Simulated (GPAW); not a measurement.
Consider WN2 (R-3m).

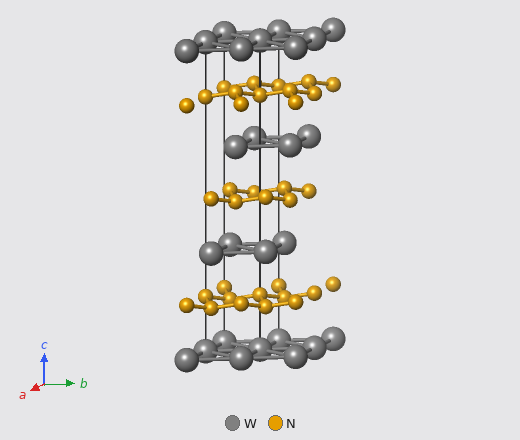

The structure (tungsten grey, nitrogen orange). Bonds to atoms that aren't drawn are left out. 2×2×1 conventional cells are drawn. Some periodic images of atoms are drawn too.

```xyz
3
Lattice="1.4450 0.8343 5.4667 -1.4450 0.8343 5.4667 0.0000 -1.6685 5.4667" Properties=species:S:1:pos:R:3 pbc="T T T"
W     0.0000    0.0000    0.0000
N     0.0000    0.0000   13.4972
N     0.0000    0.0000    2.9028
```

Absorber: atom 2, with 3 N at 1.70 Å (pyramidal, site symmetry 3m). Method: GPAW, LDA, excited-electron core hole (neutral cell), 12-atom cell with 5.8 Å between holes, 6×6×6 k points, dipole transitions, Gaussian full width 0.9 eV up to 4 eV, rising linearly to 3.5 eV at 25 eV, without spin-orbit coupling.

**Question.** Where do the maxima of the N K edge fall?

Main maxima up to 24 eV above the zero (height): 2.4 eV (4.54), 4.2 eV (2.27), 13.3 eV (0.63) and 19.4 eV (0.50). A K edge sees empty p states on the absorber. The total-energy difference is 402.83 eV. One term is added: -7.76 eV, since the hole is spin-paired here and a spin-polarised one costs that much less in the free atom (computed apart). The photon energy is then 395.07 eV. The functional leaves an error in such absolute values: in the free atom LDA prices this hole 3.5 eV below PBE (computed apart), and PBE is itself good to a few eV.

The N K spectrum (energy from the lowest empty level; intensity scaled to a mean of 1 over the first 20 eV; polarised curves are means over the symmetry-equivalent atoms):

```tsv
E (eV)	isotropic	ε ⊥ c	ε ∥ c
-2.0	0.00	0.00	0.00
-0.5	0.32	0.32	0.31
1.0	2.57	2.59	2.54
2.5	4.53	6.36	0.87
4.0	2.14	2.95	0.52
5.5	1.09	1.42	0.43
7.0	0.25	0.20	0.34
8.5	0.30	0.19	0.52
10.0	0.21	0.15	0.32
11.5	0.30	0.34	0.21
13.0	0.62	0.74	0.37
14.5	0.47	0.48	0.44
16.0	0.30	0.18	0.55
17.5	0.39	0.14	0.89
19.0	0.49	0.24	0.99
20.5	0.46	0.27	0.84
22.0	0.42	0.28	0.70
23.5	0.40	0.30	0.58
25.0	0.37	0.30	0.50
26.5	0.41	0.38	0.48
28.0	0.50	0.52	0.46
29.5	0.55	0.60	0.45
31.0	0.52	0.59	0.39
```

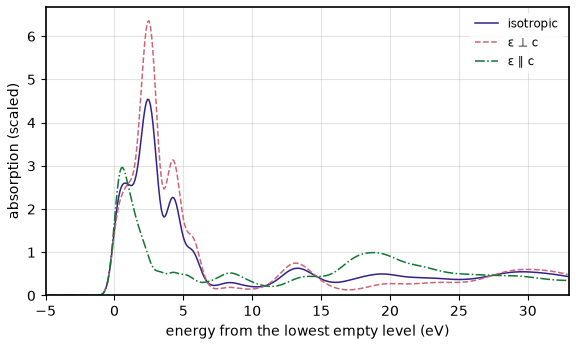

The N K edge.

The holes are only 5.8 Å apart, so the shape is probably not converged with cell size; no larger cell was run here. The mesh is coarse (0.25 Å⁻¹ between points), so small maxima may be mesh ripples. Lifetime broadening is put in by hand, and intensities beyond about 20 eV depend on it and on the partial waves; weight that the partial waves miss at high energy is lost. The structure is a published determination, not relaxed.

Measured cost of the runs behind these results (GPAW, LDA, WN2, cutoff 500 eV), all on 4 MPI ranks of Intel Xeon Platinum 8488C (Sapphire Rapids), shared host:

| run | atoms | k-mesh | spectrum's k-mesh | empty bands | core hole | wall time |
| --- | --- | --- | --- | --- | --- | --- |
| SCF | 3 | 10×10×10 | – | – | – | 47 s |
| core-level spectrum | 12 | 5×5×5 | 6×6×6 | 117 | XCH | 4.4 min |

[Banner, clock and machine lines of the logs are left out without a mark of their own.]

[Logs are printed without paths, hosts, clocks, repeated set-up lines and the standing remarks that a program may print on its own settings, such as how far it seeks lower states.]

[Hosts, paths, dates, database ids (printed as entryN), source tags and the programs' standing remarks are cut or masked in the printed files.]

[Lists of maxima count a maximum above −3 eV only where it reaches 4 % of the highest in the window and stands out from its surroundings by 2 % of it (1.5 % where it reaches 55 %); shoulders and weaker maxima are passed over, and of the rest the first, up to two pre-edge ones and the few strongest are named.]
